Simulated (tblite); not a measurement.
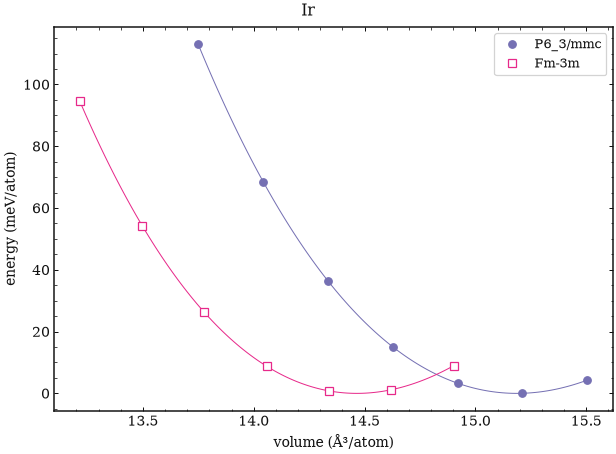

The figure shows the energy against volume, with one curve for each structure, for Ir. Each energy curve has its own zero, so the curves don't rank the structures.

How it was computed, with tblite 0.8.0: tight-binding or semiempirical theory, no spin polarisation; energies at scaled volumes of the given cell, shape and fractions fixed, counted from the fit's minimum, third-order Birch-Murnaghan fit. Level: GFN1-xTB.

k mesh 1×1×1; occupations Fermi–Dirac; smearing width 0.05 eV; potentials the method's own minimal valence basis.

> Order the curves by fitted equilibrium volume, smallest first.

Fm-3m 14.465, P6_3/mmc 15.187 Å³/atom.

> Order the curves by fitted bulk modulus, smallest first.

P6_3/mmc 216.2, Fm-3m 231.7 GPa.

Keep in mind: gamma point supercell; shape and atomic fractions are frozen while scaling, which makes layered, chain and framework solids too stiff.

Timing: 16 timed runs behind this needed 3.2 to 64 s of wall time each (median 9 s), on one thread of Arm Neoverse V2 or Intel Xeon Platinum 8259CL (Skylake/Cascade Lake). The hosts were shared with other jobs, which can slow a run.
